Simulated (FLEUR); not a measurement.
# TbO2: which magnetic order is lowest

A self-consistent run ends on one state, which hangs on the start. Several orders of TbO2 are started in FLEUR and their energies compared.

Method: PBEsol with U = 4.3 eV, J = 0.7 eV on Tb f; all-electron FLAPW, Dirac cores, scalar-relativistic bands, in FLEUR MaX-R8.1.

## (1) The structure

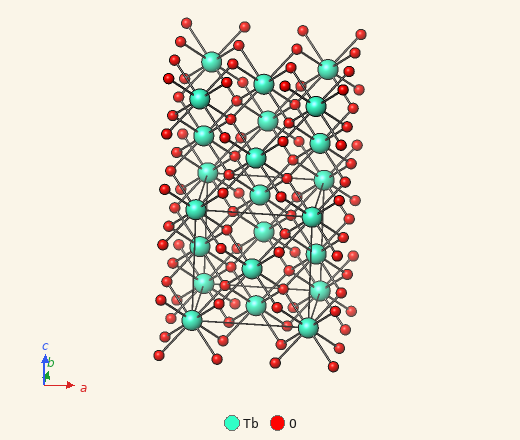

The starting structure, seen slightly off an axis (terbium teal, oxygen red). 1×1×2 cells are drawn. This picture shows the conventional cell, with its axes. Some periodic images of atoms are drawn too.

Structure file:

```xyz
3
Lattice="0.0000 2.6100 2.6100 2.6100 0.0000 2.6100 2.6100 2.6100 0.0000" Properties=species:S:1:pos:R:3 pbc="T T T"
Tb    0.0000    0.0000    0.0000
O     1.3050    1.3050    1.3050
O     3.9150    3.9150    3.9150
```

## (2) Order 1, typed as ferro +

The parallel start is the test of whether parallel moments hold. A Hubbard U acts on the open shell, since semilocal functionals spread its electrons too much.

The file n_mmp_mat seeds the f occupations with whole cubic orbitals by Hund's first rule, so that the U acts from the first pass. inpgen writes inp.xml from crystal.txt; cutoffs, mixing, functional, smearing and local orbitals are then set in the file. The k list default-1 (kpts.xml, not shown) is a Γ-centred 8×8×8 mesh; where the ranks do not divide the number of points, some are split in two of half the weight.

inp.xml reads:

```
<?xml version="1.0" encoding="UTF-8" standalone="no"?>
<fleurInput fleurInputVersion="0.39">
   <comment>
      TbO2
   </comment>
   <calculationSetup>
      <cutoffs Kmax="4.0" Gmax="14.0" GmaxXC="14.0" numbands="0"/>
      <scfLoop itmax="130" minDistance="0.0001" maxIterBroyd="15" imix="Anderson" alpha="0.05" precondParam="0.0" spinf="2.0" sdNocoIR="T"/>
      <coreElectrons ctail="T" frcor="F" kcrel="1" coretail_lmax="0"/>
      <xcFunctional name="PBEs" relativisticCorrections="F"/>
      <magnetism jspins="2"/>
      <soc l_soc="F" theta="0.0" phi="0.0" spav="F"/>
      <expertModes spex="0" secvar="F"/>
      <geometryOptimization l_f="F" forcealpha="1.0" forcemix="BFGS" epsdisp="0.00001" epsforce="0.00001"/>
      <ldaU l_linMix="F" mixParam="0.05" spinf="1.0"/>
   </calculationSetup>
   <cell>
      <bzIntegration valenceElectrons="31.0" mode="hist" fermiSmearingEnergy="0.00110248">
         <kPointListSelection listName="default-1"/>
         <xi:include xmlns:xi="http://www.w3.org/2001/XInclude" href="kpts.xml"> </xi:include>
      </bzIntegration>
      <xi:include xmlns:xi="http://www.w3.org/2001/XInclude" href="sym.xml"> </xi:include>
      <bulkLattice scale="1.0">
         <bravaisMatrix>
            <row-1>    0.0000000000000000     4.9321851852059995     4.9321851852059995</row-1>
            <row-2>    4.9321851852059995     0.0000000000000000     4.9321851852059995</row-2>
            <row-3>    4.9321851852059995     4.9321851852059995     0.0000000000000000</row-3>
         </bravaisMatrix>
      </bulkLattice>
   </cell>
   <atomSpecies>
      <species name="Terbium (T6.001" element="Tb" atomicNumber="65">
         <mtSphere radius="2.66" gridPoints="879" logIncrement="0.015"/>
         <atomicCutoffs lmax="10" lnonsphr="8"/>
         <electronConfig flipSpins="F">
            <coreConfig>(1s1/2) (2s1/2) (2p1/2) (2p3/2) (3s1/2) (3p1/2) (3p3/2) (4s1/2) (3d3/2) (3d5/2) (4p1/2) (4p3/2) (4d3/2) (4d5/2)</coreConfig>
            <valenceConfig>(5s1/2) (5p1/2) (5p3/2) (6s1/2) (4f5/2) (4f7/2)</valenceConfig>
            <stateOccupation state="(4f5/2)" spinUp="3.0" spinDown="0.8571428571429"/>
            <stateOccupation state="(4f7/2)" spinUp="4.0" spinDown="1.1428571428571"/>
         </electronConfig>
         <energyParameters s="6" p="6" d="5" f="4"/>
         <ldaU l="3" U="4.3" J="0.7" l_amf="F"/>
         <lo type="SCLO" l="0" n="5" eDeriv="0"/>
         <lo type="SCLO" l="1" n="5" eDeriv="0"/>
      </species>
      <species name="Oxygen (O)" element="O" atomicNumber="8">
         <mtSphere radius="1.5" gridPoints="497" logIncrement="0.021"/>
         <atomicCutoffs lmax="6" lnonsphr="4"/>
         <electronConfig flipSpins="F">
            <coreConfig>(1s1/2)</coreConfig>
            <valenceConfig>(2s1/2) (2p1/2) (2p3/2)</valenceConfig>
            <stateOccupation state="(2p1/2)" spinUp="0.666667" spinDown="0.666667"/>
            <stateOccupation state="(2p3/2)" spinUp="1.333333" spinDown="1.333333"/>
         </electronConfig>
         <energyParameters s="2" p="2" d="3" f="4"/>
      </species>
   </atomSpecies>
   <atomGroups>
      <atomGroup species="Terbium (T6.001">
         <relPos label="                   1">.0000000000 .0000000000 .0000000000</relPos>
         <force calculate="T" relaxXYZ="TTT"/>
      </atomGroup>
      <atomGroup species="Oxygen (O)">
         <relPos label="                   2">1.000/4.000 1.000/4.000 1.000/4.000</relPos>
         <relPos label="                   3">-1.000/4.000 -1.000/4.000 -1.000/4.000</relPos>
         <force calculate="T" relaxXYZ="TTT"/>
      </atomGroup>
   </atomGroups>
   <output dos="F" band="F" slice="F">
      <bandDOS minEnergy="-.5*Htr" maxEnergy="0.5*Htr" sigma="0.015" storeEVData="T"/>
      <plotting iplot="0" polar="F">
         <plot TwoD="T" vec1="  1.0  0.0  0.0" vec2="  0.0  1.0  0.0" vec3="  0.0  0.0  1.0" zero="  0.0  0.0  0.0" file="plot"/>
      </plotting>
      <moessbauerParams electricFieldGradient="F" isomerShift="F" coreHyperfine="F" valenceHyperfine="F"/>
   </output>
</fleurInput>
```

crystal.txt reads:

```
TbO2
&input film=F cartesian=F /
0.00000000000  2.61000000000  2.61000000000
2.61000000000  0.00000000000  2.61000000000
2.61000000000  2.61000000000  0.00000000000
1.8897261246
1.0 1.0 1.0

3
65 0.00000000000  0.00000000000  0.00000000000 : 6.001
8 0.25000000000  0.25000000000  0.25000000000
8 0.75000000000  0.75000000000  0.75000000000

&kpt div1=8 div2=8 div3=8 gamma=T /
```

Launch:

```sh
$ OMP_NUM_THREADS=1 inpgen -f crystal.txt > inpgen.log  # inp.xml is then edited as shown
$ OMP_NUM_THREADS=1 mpirun -n 4 fleur_MPI > fleur.log
```

What it wrote:

```text
Welcome to FLEUR        (www.flapw.de)
      MaX-Release 8.1          (www.max-centre.eu)

 ========== k-point set info ==========
 Selected k-point list: default-1
 k-point list type: mesh
 0 x 0 x 0
 Number of k points: 32

 ------------Calculation Setup---------------------------
 Number of MPI-tasks      :            4
 Number of PE/node        :            4
 Number of OMP-threads    :            1
 k-points in parallel     :            4
 pe's per k-point         :            1
 No of k-point loops      :            8
 Eigenvalue solver        :       lapack
 Number of basis functions:          291
 Approximate size of matrices (H+S) per k-point:         0.001 GB
 --------------------------------------------------------
 [... lines of the core solver left out ...]
 Iteration:     1   Distance:      62.16296714 me/bohr^3
 [... lines of the core solver left out ...]
 Iteration:     2   Distance:      53.13390538 me/bohr^3
 [... lines of the core solver left out ...]
 Iteration:     3   Distance:      83.09428207 me/bohr^3
 [... lines of the core solver left out ...]
[... rest left out ...]

--- out.xml (last complete iteration) ---
<iteration numberForCurrentRun="   30" overallNumber="   30">
         <energyParameters units="Htr">
            <atomicEP atomType="1" spin="1" branch="6s" branchLowest="-1.30" branchHighest="2.30" value="0.2913627465"/>
            <atomicEP atomType="1" spin="1" branch="6p" branchLowest="-0.35" branchHighest="3.09" value="0.4098136266"/>
            <atomicEP atomType="1" spin="1" branch="5d" branchLowest="-5.20" branchHighest="1.00" value="0.4112305605"/>
            <atomicEP atomType="1" spin="1" branch="4f" branchLowest="-9.99" branchHighest="0.14" value="0.1409726671"/>
            <loAtomicEP atomType="1" spin="1" branch="5s" branchLowest="-13.68" branchHighest="-1.30" value="-1.3478707454"/>
            <loAtomicEP atomType="1" spin="1" branch="5p" branchLowest="-10.11" branchHighest="-0.35" value="-0.4812333228"/>
            <atomicEP atomType="2" spin="1" branch="2s" branchLowest="-18.15" branchHighest="0.70" value="-0.3300303480"/>
            <atomicEP atomType="2" spin="1" branch="2p" branchLowest="-9.99" branchHighest="1.14" value="0.1311182565"/>
            <atomicEP atomType="2" spin="1" branch="3d" branchLowest="-9.99" branchHighest="5.47" value="0.4295139962"/>
            <atomicEP atomType="2" spin="1" branch="4f" branchLowest="-9.99" branchHighest="9.41" value="0.5898135619"/>
            <atomicEP atomType="1" spin="2" branch="6s" branchLowest="-1.20" branchHighest="2.37" value="0.2966756238"/>
            <atomicEP atomType="1" spin="2" branch="6p" branchLowest="-0.26" branchHighest="3.16" value="0.4148621696"/>
            <atomicEP atomType="1" spin="2" branch="5d" branchLowest="-4.99" branchHighest="1.06" value="0.4209130976"/>
            <atomicEP atomType="1" spin="2" branch="4f" branchLowest="-9.99" branchHighest="0.33" value="0.3275620008"/>
            <loAtomicEP atomType="1" spin="2" branch="5s" branchLowest="-13.47" branchHighest="-1.20" value="-1.2462753520"/>
            <loAtomicEP atomType="1" spin="2" branch="5p" branchLowest="-9.89" branchHighest="-0.26" value="-0.4101528707"/>
            <atomicEP atomType="2" spin="2" branch="2s" branchLowest="-18.14" branchHighest="0.72" value="-0.3145706658"/>
            <atomicEP atomType="2" spin="2" branch="2p" branchLowest="-9.99" branchHighest="1.16" value="0.1440225955"/>
            <atomicEP atomType="2" spin="2" branch="3d" branchLowest="-9.99" branchHighest="5.48" value="0.4390591838"/>
            <atomicEP atomType="2" spin="2" branch="4f" branchLowest="-9.99" branchHighest="9.43" value="0.5993472438"/>
         </energyParameters>
         <bandgap value="0.3354198670" units="eV"/>
         <sumValenceSingleParticleEnergies value="-2.8599467251" units="Htr"/>
         <FermiEnergy value="0.3399127141" units="Htr"/>
         <valenceDensity>
            <mtCharges spin="1">
               <mtCharge atomType="1" total="11.7381950" s="1.0847284" p="3.0432628" d="0.5120007" f="7.0596455"/>
               <mtCharge atomType="2" total="2.5359273" s="0.7536982" p="1.7781696" d="0.0034709" f="0.0004903"/>
            </mtCharges>
            <mtCharges spin="2">
               <mtCharge atomType="1" total="5.2834064" s="1.0787904" p="3.0122478" d="0.4726630" f="0.6845195"/>
               <mtCharge atomType="2" total="2.3138652" s="0.7474443" p="1.5626973" d="0.0032233" f="0.0004238"/>
            </mtCharges>
            <spinDependentCharge spin="1" total="18.9999692" interstitial="2.1899195" mtSpheres="16.8100497"/>
            <spinDependentCharge spin="2" total="12.0000308" interstitial="2.0888941" mtSpheres="9.9111367"/>
            <totalCharge value="31.0000000001"/>
         </valenceDensity>
         <allElectronCharges>
            <spinDependentCharge spin="1" total="44.0002305" interstitial="2.1899267" mtSpheres="41.8103037"/>
            <spinDependentCharge spin="2" total="36.9997695" interstitial="2.0889030" mtSpheres="34.9108666"/>
            <totalCharge value="80.9999999910"/>
         </allElectronCharges>
         <magneticMomentsInMTSpheres units="muBohr">
            <globalMagMoment atomType="1" vec="0.00000   0.00000   6.45531"/>
            <localMagMoment atomType="1" vec="0.00000   0.00000   6.45531"/>
            <globalMagMoment atomType="2" vec="0.00000   0.00000   0.22206"/>
            <localMagMoment atomType="2" vec="0.00000   0.00000   0.22206"/>
         </magneticMomentsInMTSpheres>
         <moessbauerParams unitsHFF="kG" unitsIS="e/bohr^3" unitsEFG="Htr/bohr^2">
         </moessbauerParams>
         <totalEnergy value="   -11865.3558691055" units="Htr">
            <sumOfEigenvalues value="    -7277.4460535540">
               <coreElectrons value="-7274.5861068289"/>
               <valenceElectrons value="-2.8599467251"/>
            </sumOfEigenvalues>
            <densityCoulombPotentialIntegral value="-19884.4438796415"/>
            <densityEffectivePotentialIntegral value="-20239.5911609633"/>
            <chargeDenXCDenIntegral value="-269.9985883951"/>
            <FockExchangeEnergyValence value="0.0000000000"/>
            <FockExchangeEnergyCore value="0.0000000000"/>
            <atomTypeDependentContributions atomType="1">
               <electronNucleiInteractionDifferentMTs value="14397.3991439555"/>
               <MadelungTerm value="-35.2145430527"/>
            </atomTypeDependentContributions>
            <atomTypeDependentContributions atomType="2">
               <electronNucleiInteractionDifferentMTs value="174.3939013355"/>
               <MadelungTerm value="-8.7522902070"/>
            </atomTypeDependentContributions>
            <dftUCorrection value="-0.4794302518"/>
            <tkbTimesEntropy value="0.0000004769"/>
            <freeEnergy value="-11865.3558695824"/>
            <extrapolationTo0K value="-11865.3558693440"/>
         </totalEnergy>
         <ldaUDensityMatrix>
            <densityMatrixFor spin="1" atomType="1" uIndex="1" l="3" U="4.30000000" J="0.70000000">
               (+1.00498,+0.00000) (+0.00000,+0.00000) (+0.00000,+0.00000) (+0.00000,+0.00000) (+0.00143,+0.00000) (+0.00000,+0.00000) (+0.00000,+0.00000)
               (+0.00000,+0.00000) (+1.01757,+0.00000) (+0.00000,+0.00000) (+0.00000,+0.00000) (+0.00000,+0.00000) (-0.01443,+0.00000) (+0.00000,+0.00000)
               (+0.00000,+0.00000) (+0.00000,+0.00000) (+1.00424,+0.00000) (+0.00000,+0.00000) (+0.00000,+0.00000) (+0.00000,+0.00000) (+0.00143,+0.00000)
               (+0.00000,+0.00000) (+0.00000,+0.00000) (+0.00000,+0.00000) (+1.00608,+0.00000) (+0.00000,+0.00000) (+0.00000,+0.00000) (+0.00000,+0.00000)
               (+0.00143,+0.00000) (+0.00000,+0.00000) (+0.00000,+0.00000) (+0.00000,+0.00000) (+1.00424,+0.00000) (+0.00000,+0.00000) (+0.00000,+0.00000)
               (+0.00000,+0.00000) (-0.01443,+0.00000) (+0.00000,+0.00000) (+0.00000,+0.00000) (+0.00000,+0.00000) (+1.01757,+0.00000) (+0.00000,+0.00000)
               (+0.00000,+0.00000) (+0.00000,+0.00000) (+0.00143,+0.00000) (+0.00000,+0.00000) (+0.00000,+0.00000) (+0.00000,+0.00000) (+1.00498,+0.00000)
            </densityMatrixFor>
            <densityMatrixFor spin="2" atomType="1" uIndex="1" l="3" U="4.30000000" J="0.70000000">
               (+0.07278,+0.00000) (+0.00000,+0.00000) (+0.00000,+0.00000) (+0.00000,+0.00000) (+0.03193,+0.00000) (+0.00000,+0.00000) (+0.00000,+0.00000)
               (+0.00000,+0.00000) (+0.16442,+0.00000) (+0.00000,+0.00000) (+0.00000,+0.00000) (+0.00000,+0.00000) (-0.13286,+0.00000) (+0.00000,+0.00000)
               (+0.00000,+0.00000) (+0.00000,+0.00000) (+0.05629,+0.00000) (+0.00000,+0.00000) (+0.00000,+0.00000) (+0.00000,+0.00000) (+0.03193,+0.00000)
               (+0.00000,+0.00000) (+0.00000,+0.00000) (+0.00000,+0.00000) (+0.09752,+0.00000) (+0.00000,+0.00000) (+0.00000,+0.00000) (+0.00000,+0.00000)
               (+0.03193,+0.00000) (+0.00000,+0.00000) (+0.00000,+0.00000) (+0.00000,+0.00000) (+0.05629,+0.00000) (+0.00000,+0.00000) (+0.00000,+0.00000)
               (+0.00000,+0.00000) (-0.13286,+0.00000) (+0.00000,+0.00000) (+0.00000,+0.00000) (+0.00000,+0.00000) (+0.16442,+0.00000) (+0.00000,+0.00000)
               (+0.00000,+0.00000) (+0.00000,+0.00000) (+0.03193,+0.00000) (+0.00000,+0.00000) (+0.00000,+0.00000) (+0.00000,+0.00000) (+0.07278,+0.00000)
            </densityMatrixFor>
         </ldaUDensityMatrix>
         <ldaUDensityMatrixConvergence>
            <distance spin="1" distance="0.000000"/>
            <distance spin="2" distance="0.000004"/>
         </ldaUDensityMatrixConvergence>
         <densityConvergence units="me/bohr^3">
            <chargeDensity spin="1" distance="0.0000128525"/>
            <chargeDensity spin="2" distance="0.0000749589"/>
            <overallChargeDensity distance="0.0000663359"/>
            <spinDensity distance="0.0000846616"/>
         </densityConvergence>
      </iteration>
```

It took 16 s on 4 MPI ranks of AMD EPYC 9R45, shared host; peak memory 0.26 GiB; 62 s of CPU time.

Spin moment in the muffin-tin sphere by atom:

```tsv
atom	spin moment in the muffin-tin sphere (μB)
Tb1	6.46
O2	0.22
O3	0.22
```

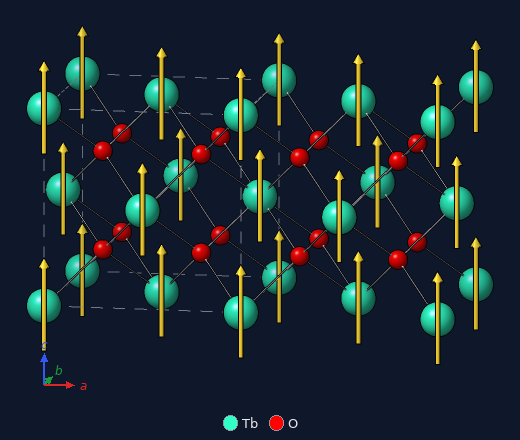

Spin moment in the muffin-tin sphere as arrows, the longest 6.46 μB. Up and down stand for the sign. Arrows give size and sign along the axis of quantisation, drawn up and down the page. 2×1×1 conventional cells are drawn. Some periodic images of atoms are drawn too.

Numbers from this step:

* free energy: -322872.7815 eV
* program's band gap on this mesh (in a metal only a level spacing): 0.3354 eV
* magnetization: 7.000 μB
* final state: ferromagnetic

After 30 cycles the largest moment stands at 6.46 μB.

(Continued in part 2 of 3.)

[Logs and program files are shortened in this print: banners, set-up blocks, solver, clock and traceback lines can be left out without a mark of their own.]

[Logs are printed without paths, hosts, clocks, repeated set-up lines and the standing remarks that a program may print on its own settings, such as how far it seeks lower states.]

[Hosts, paths, dates, database ids (printed as entryN), source tags and the programs' standing remarks are cut or masked in the printed files.]

[Where a cell is said to come from a database of computed structures, the database is the Materials Project.]
